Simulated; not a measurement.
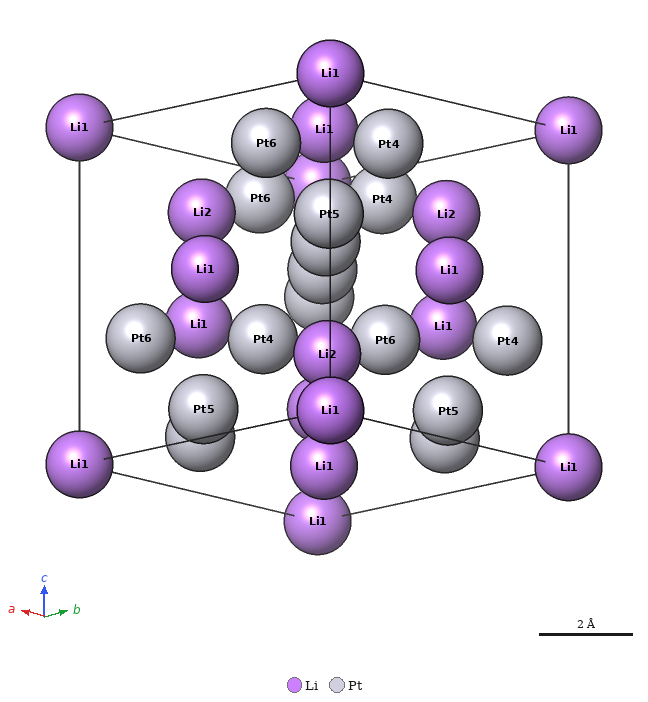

Fig. 1: The input geometry (spheres-only view of the cell 4 times as large as that of the calculation, set on its symmetry axes, seen at an oblique angle; atoms are numbered from 1 in the order of the input).

# Geometry relaxation, with input and output: LiPt2 (part 1 of 2)

- system: LiPt2 (Fd-3m, 6 atoms in the cell)
- method: DFT, PBE, plane waves, PAW, Ueff = 5 eV on Pt d, no spin polarisation

The structure derives from an entry of the Crystallography Open Database. Figures and captions count atoms from 1; the log counts them from 0 in places.

### Input file
```yaml
crystal:
  lattice:
    - [0.0, 3.7231667597, 3.7231667597]
    - [3.7231667597, 0.0, 3.7231667597]
    - [3.7231667597, 3.7231667597, 0.0]
  atoms:
    - { symbol: Li, position: [0.0, 0.0, 0.0] }
    - { symbol: Li, position: [0.25, 0.25, 0.25] }
    - { symbol: Pt, position: [0.625, 0.625, 0.625] }
    - { symbol: Pt, position: [0.125, 0.625, 0.625] }
    - { symbol: Pt, position: [0.625, 0.625, 0.125] }
    - { symbol: Pt, position: [0.625, 0.125, 0.625] }
basis:
  ecutwfc: 420
  ecutrho_ratio: 4
kpoints:
  mp_grid: { grid: [10, 10, 10] }
hamiltonian:
  xc: pbe
  hubbard: { sites: [{ species: Pt, l: d, u_eff: 5.0 }], double_counting: amf }
scf:
  occupations: { method: gaussian, width: 0.1 }
  algorithm: direct_min
output:
  forces: true
  eigenvalues: true
  stress: true
relax:
  adjacent_minimum: "off"
  f_tol: 0.01
  max_steps: 80
  cell: { stress_tol: 0.05 }
```

Run on 1 thread of Arm Neoverse V1, 24 GiB of memory available, shared host.

Run as:
```bash
dft run input.yaml --threads 1 --pin off --max-ram 2560MiB --backend cpu --events-out ev --progress --plain --runs-dir out
```

### What the program printed
```
Li: projections on atomic orbitals take those of the free atom 1s2 2s1, of charge +0.00 (hamiltonian.pseudopotentials.projection_atoms); the dataset's partial waves leave at most 8.9e-11 of an orbital's norm unspanned inside its sphere
Pt: projections on atomic orbitals take those of the free atom [Kr 4d10 4f14] 5s2 5p6 5d9 6s1, of charge +0.00 (hamiltonian.pseudopotentials.projection_atoms); the dataset's partial waves leave at most 9.1e-5 of an orbital's norm unspanned inside its sphere
Engine: dft, aarch64-unknown-linux-gnu
Pseudopotentials: kind: paw
Pseudopotential: Li, paw, valence charge 3, recommended cutoff 420 eV (normal), Li.paw
Pseudopotential: Pt, paw, valence charge 18, recommended cutoff 420 eV (normal), Pt.paw
Functional definition: PBE
  parameter kappa = 0.804
  parameter beta = 0.06672455060314922
  exchange = pbe_x(kappa = kappa, mu = beta*pi^2/3)
  correlation = pbe_c(beta = beta)
davidson cushion auto → off  (block headroom 8 ≥ Hubbard manifold empty extent 2; pin scf.eigensolver.cushion to override)
Crystal: 6 atoms, lattice volume = 103.221 Å³
Basis set: ecut = 420 eV, 1989 PW (Γ), exchange–correlation on 72×72×72 points (8 copies of the dense FFT grid, shifted against one another)
Bands: 47, of which v1, the nominal top of the filled ones, is band 39 counted from 1 (38 counted from 0)
Symmetry: 48 space group operations
Space group: Fd-3m (ITA 227), of the structure as read, at distance tolerance 4.7e-5 Å
k-points: 47 of 1000
Non-local potential: Li, projectors of the file, l = 0: 3, l = 1: 2, l = 2: 1
Non-local potential: Pt, projectors of the file, l = 0: 3, l = 1: 2, l = 2: 2, l = 3: 1
PAW form: soft (Blöchl's): semilocal exchange-correlation on the pseudo side does not see the compensation charge
PAW one-centre angular grid: Li, 110 points (default); XC on 64 Gauss nodes
PAW one-centre angular grid: Pt, 590 points (default); XC on 64 Gauss nodes
Initial density: superposition of atomic densities (chi_scale 0.1, normalization cell, long waves of neutral atoms under a Hubbard term (reshape's long-wave potential 0.00 eV rms, cloud 2.64 Å wide))
Initial wavefunctions: pseudopotential atomic-orbital guess
Functional: x = pbe(κ = 0.804, μ = 0.2195149727645171), c = pbe(β = 0.06672455060314922)
iter 1 solved again at ethr=1.53e-2 eV; its pass at ethr=1.00e-1 eV (dr2=1.20e1 eV) is discarded
SCF iter   1: F=—  HF=-50506.890332 eV  |F-HF|=—  |Δ(HF+E_count)|=         —  Δρ=9.11e-2  dr2=1.20e1  ethr=1.53e-2  ⟨swp⟩=2.2  Hψ=10647  notcnv=0
preconditioner: auto → Kerker (q_TF=auto, 2.604 Å⁻¹)  [metal: Δε(μ)=0.026 eV  Ē_g=6.694 eV  σ=0.100 eV  W_gap=0.14  n_scr=26 (ndim 8)  ℏωp=23.7 eV  f_vac=0.000  D(μ)=2.41/eV (n_scr^D=14)]
SCF iter   2: F=—  HF=-50505.028730 eV  |F-HF|=—  |Δ(HF+E_count)|=    1.86e0  Δρ=4.29e-2  dr2=2.08e0  ethr=1.53e-2  ⟨swp⟩=4.4  Hψ=5919  notcnv=0  defer=4
iter 3 solved again at ethr=1.49e-5 eV; its pass at ethr=2.66e-3 eV (dr2=1.17e-2 eV) is discarded
SCF iter   3: F=—  HF=-50504.464689 eV  |F-HF|=—  |Δ(HF+E_count)|=   5.64e-1  Δρ=2.53e-3  dr2=1.33e-2  ethr=1.49e-5  ⟨swp⟩=3.4  Hψ=9794  notcnv=0  defer=6
SCF iter   4: F=—  HF=-50504.459763 eV  |F-HF|=—  |Δ(HF+E_count)|=   4.93e-3  Δρ=8.48e-5  dr2=3.68e-6  ethr=1.49e-5  ⟨swp⟩=2.1  Hψ=4108  notcnv=0  defer=3
SCF iter   5: F=—  HF=-50504.459771 eV  |F-HF|=—  |Δ(HF+E_count)|=   8.81e-6  Δρ=2.52e-5  dr2=4.82e-7  ethr=4.71e-9  ⟨swp⟩=4.1  Hψ=7325  notcnv=0  defer=3
SCF iter   6: F=—  HF=-50504.459771 eV  |F-HF|=—  |Δ(HF+E_count)|=   1.32e-7  Δρ=7.32e-6  dr2=4.73e-8  ethr=6.17e-10  ⟨swp⟩=3.1  Hψ=5221  notcnv=0  defer=3
SCF iter   7: F=-50504.459771 eV  HF=-50504.459771 eV  |F-HF|=8.73e-10  |Δ(HF+E_count)|=   1.58e-8  Δρ=7.79e-7  dr2=1.15e-9  ethr=6.06e-11  ⟨swp⟩=2.1  Hψ=4061  notcnv=0
SCF 1 converged in 7 iterations: F = -50504.459771 eV  dr2 = 1.15e-9
  Residual-converged pass: ⟨swp⟩=2.4  Hψ=4079  notcnv=0  max |occ|·‖R‖ = 6.6e-6 eV (tolerance 6.7e-6 eV)  dr2=1.34e-9  dr2_onsite=6.66e-11  max |Δocc| = 7.4e-10
  greatest PAW one-centre occupation: 1.000 electrons in one spin orbital (limit 2), on the Pt atom at site 5 (counted from 0), in its partial waves of l = 0
relax step   1: F+E_penalty+E_count = -50504.45977132 eV  Δ(F+E_penalty+E_count) = +0.000e0 eV  max|allowed force component| = 1.482e-18 eV/Å  Δτ_max = 0.0000 Å  P = -0.119 GPa  Ω = 103.221 Å³  (7 SCF iters, dr2 threshold 1.00e-7 eV, accepted)
Crystal: 6 atoms, lattice volume = 103.027 Å³
Initial density: handed on by an earlier stage of this run
Initial wavefunctions: those handed on with the density
iter 1 solved again at ethr=2.26e-6 eV; its pass at ethr=1.00e-1 eV (dr2=1.76e-3 eV) is discarded
SCF iter   1: F=—  HF=-50504.459843 eV  |F-HF|=—  |Δ(HF+E_count)|=         —  Δρ=1.72e-4  dr2=5.51e-5  ethr=2.26e-6  ⟨swp⟩=4.3  Hψ=9092  notcnv=0
preconditioner: auto → LDOS  [metal: Δε(μ)=0.016 eV  Ē_g=7.340 eV  σ=0.100 eV  W_gap=0.09  n_scr=26 (ndim 8)  ℏωp=23.7 eV  f_vac=0.018  D(μ)=3.03/eV (n_scr^D=14)  β→1.0]
SCF iter   2: F=—  HF=-50504.459831 eV  |F-HF|=—  |Δ(HF+E_count)|=   1.22e-5  Δρ=6.20e-5  dr2=6.99e-6  ethr=7.07e-8  ⟨swp⟩=3.0  Hψ=4998  notcnv=0
iter 3 solved again at ethr=3.58e-11 eV; its pass at ethr=8.96e-9 eV (dr2=2.79e-8 eV) is discarded
SCF iter   3: F=—  HF=-50504.459829 eV  |F-HF|=—  |Δ(HF+E_count)|=   1.79e-6  Δρ=6.74e-6  dr2=2.81e-8  ethr=3.58e-11  ⟨swp⟩=4.0  Hψ=9917  notcnv=0
SCF iter   4: F=-50504.459829 eV  HF=-50504.459829 eV  |F-HF|=8.73e-11  |Δ(HF+E_count)|=   9.58e-9  Δρ=4.60e-7  dr2=1.23e-10  ethr=3.58e-11  ⟨swp⟩=2.0  Hψ=4054  notcnv=0
SCF 2 converged in 4 iterations: F = -50504.459829 eV  dr2 = 1.23e-10
  Residual-converged pass: ⟨swp⟩=2.1  Hψ=4048  notcnv=0  max |occ|·‖R‖ = 4.0e-6 eV (tolerance 4.0e-6 eV)  dr2=1.10e-10  dr2_onsite=1.50e-11  max |Δocc| = 7.9e-12
relax step   2: F+E_penalty+E_count = -50504.45982925 eV  Δ(F+E_penalty+E_count) = -5.793e-5 eV  max|allowed force component| = 6.951e-18 eV/Å  Δτ_max = 0.0000 Å  P = +0.133 GPa  Ω = 103.027 Å³  energy of the carried Pulay correction = +6.595e-5 eV  (4 SCF iters, dr2 threshold 3.56e-8 eV, rejected (line search))
Crystal: 6 atoms, lattice volume = 103.129 Å³
iter 1 solved again at ethr=1.03e-6 eV; its pass at ethr=1.00e-1 eV (dr2=8.03e-4 eV) is discarded
SCF iter   1: F=—  HF=-50504.459841 eV  |F-HF|=—  |Δ(HF+E_count)|=         —  Δρ=8.99e-5  dr2=1.53e-5  ethr=1.03e-6  ⟨swp⟩=4.2  Hψ=9002  notcnv=0
preconditioner: auto → LDOS  [metal: Δε(μ)=0.007 eV  Ē_g=7.334 eV  σ=0.100 eV  W_gap=0.04  n_scr=26 (ndim 8)  ℏωp=23.7 eV  f_vac=0.018  D(μ)=3.03/eV (n_scr^D=14)  β→1.0]
SCF iter   2: F=—  HF=-50504.459837 eV  |F-HF|=—  |Δ(HF+E_count)|=   3.40e-6  Δρ=3.48e-5  dr2=2.08e-6  ethr=1.96e-8  ⟨swp⟩=3.0  Hψ=4992  notcnv=0
iter 3 solved again at ethr=1.56e-11 eV; its pass at ethr=2.66e-9 eV (dr2=1.21e-8 eV) is discarded
SCF iter   3: F=—  HF=-50504.459837 eV  |F-HF|=—  |Δ(HF+E_count)|=   5.33e-7  Δρ=4.24e-6  dr2=1.17e-8  ethr=1.56e-11  ⟨swp⟩=3.2  Hψ=9279  notcnv=0
SCF iter   4: F=—  HF=-50504.459837 eV  |F-HF|=—  |Δ(HF+E_count)|=   4.21e-9  Δρ=2.71e-7  dr2=4.84e-11  ethr=1.50e-11  ⟨swp⟩=2.0  Hψ=4052  notcnv=0
SCF iter   5: F=-50504.459837 eV  HF=-50504.459837 eV  |F-HF|=1.46e-11  |Δ(HF+E_count)|=    0.00e0  Δρ=5.46e-8  dr2=2.65e-12  ethr=1.66e-12 (applied; sched 1.00e-12)  ⟨swp⟩=2.0  Hψ=4052  notcnv=0
SCF 3 converged in 5 iterations: F = -50504.459837 eV  dr2 = 2.65e-12
  Residual-converged pass: ⟨swp⟩=3.0  Hψ=5330  notcnv=0  max |occ|·‖R‖ = 1.4e-7 eV (tolerance 1.6e-7 eV)  dr2=2.58e-12  dr2_onsite=2.98e-13  max |Δocc| = 2.7e-12
relax step   3: F+E_penalty+E_count = -50504.45983673 eV  Δ(F+E_penalty+E_count) = -6.541e-5 eV  max|allowed force component| = 7.324e-18 eV/Å  Δτ_max = 0.0000 Å  P = -0.000 GPa  Ω = 103.129 Å³  energy of the carried Pulay correction = +3.120e-5 eV  (5 SCF iters, accepted)
Initial wavefunctions: pseudopotential atomic-orbital guess (no wavefunctions were taken with the density)
iter 1 solved again at ethr=4.07e-7 eV; its pass at ethr=1.00e-1 eV (dr2=3.18e-4 eV) is discarded
SCF iter   1: F=—  HF=-50504.459793 eV  |F-HF|=—  |Δ(HF+E_count)|=         —  Δρ=3.19e-6  dr2=3.21e-9  ethr=4.07e-7  ⟨swp⟩=14.2  Hψ=18126  notcnv=2
eigensolver tolerance schedule: the retry pair's looser diagonalisation over-reported the residual by 98852.49 of it (diagonalisation noise at 0.67 of the residual, at the tolerance the schedule requests for it); recorded, not acted on — ethr = c·dr2/N_el stays at c = 1.0e-1
preconditioner: auto → LDOS  [metal: Δε(μ)=0.006 eV  Ē_g=7.333 eV  σ=0.100 eV  W_gap=0.04  n_scr=26 (ndim 8)  ℏωp=23.7 eV  f_vac=0.018  D(μ)=3.03/eV (n_scr^D=14)  β→1.0]
SCF iter   2: F=—  HF=-50504.459793 eV  |F-HF|=—  |Δ(HF+E_count)|=   1.89e-7  Δρ=2.02e-6  dr2=3.71e-9  ethr=4.12e-12  ⟨swp⟩=5.4  Hψ=8676  notcnv=0
SCF iter   3: F=—  HF=-50504.459793 eV  |F-HF|=—  |Δ(HF+E_count)|=  8.51e-10  Δρ=8.39e-7  dr2=6.46e-10  ethr=4.12e-12  ⟨swp⟩=3.0  Hψ=5385  notcnv=0
SCF iter   4: F=-50504.459793 eV  HF=-50504.459793 eV  |F-HF|=0.00e0  |Δ(HF+E_count)|=  2.84e-10  Δρ=7.29e-8  dr2=1.14e-11  ethr=1.66e-12 (applied; sched 1.00e-12)  ⟨swp⟩=2.0  Hψ=4052  notcnv=0
SCF 4 converged in 4 iterations: F = -50504.459793 eV  dr2 = 1.14e-11
  Residual-converged pass: ⟨swp⟩=3.0  Hψ=5284  notcnv=0  max |occ|·‖R‖ = 1.6e-7 eV (tolerance 1.6e-7 eV)  dr2=1.24e-11  dr2_onsite=4.83e-13  max |Δocc| = 7.0e-13
relax step   4: F+E_penalty+E_count = -50504.45979308 eV  Δ(F+E_penalty+E_count) = +4.365e-5 eV  max|allowed force component| = 6.553e-18 eV/Å  Δτ_max = 0.0000 Å  P = +0.000 GPa  Ω = 103.129 Å³  stress off target by 3.35e-4 GPa  SCF on the basis re-selected at this cell (its energy is not comparable with the rows above)  (4 SCF iters)
```

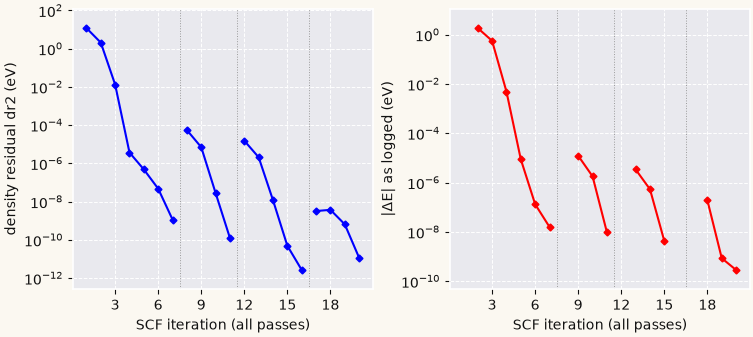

Fig. 2: Convergence of the self-consistent field: density residual dr2 and size of the energy change against the SCF iteration. The dotted lines part the SCF passes of the relaxation: geometry steps, rejected trials and re-solves on a re-selected basis. The passes take 7, 4, 5 and 4 iterations.

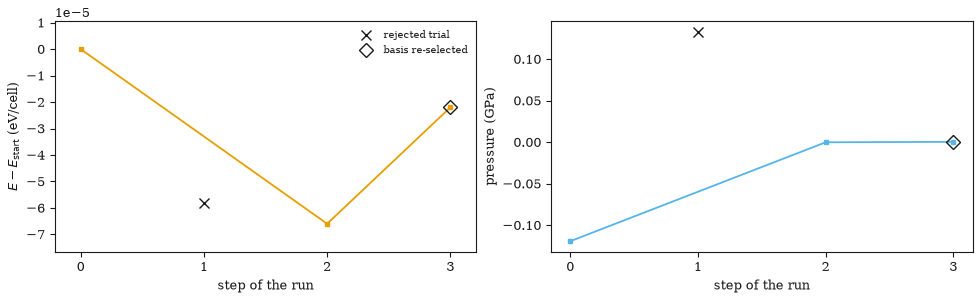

Fig. 3: Progress of the relaxation, step by step (the first geometry is step 0 here and step 1 in the log). The atoms keep their places relative to the cell (all moves are under 0.005 Å). Cell: a = b = c 7.446 → 7.444 Å (0.0 %). Volume −0.1 %. The space group stays Fd-3m (No. 227). Over 2 geometry steps the energy falls by 0.1 meV per cell of the calculation. All forces vanish by symmetry, so only the cell relaxes. Pressure: −0.12 GPa at the start and 0.00 GPa at the end. The line search rejected the trial step at point 1 (counted from 0) and went back. A last SCF at the same geometry on a re-selected plane-wave basis shifts the energy by +0.0 meV per cell of the calculation.

Time and hardware: the run behind this (6 atoms in its input) took 3.3 min of wall time on one thread of Arm Neoverse V1. The machine was shared with other jobs. The program was a development build.
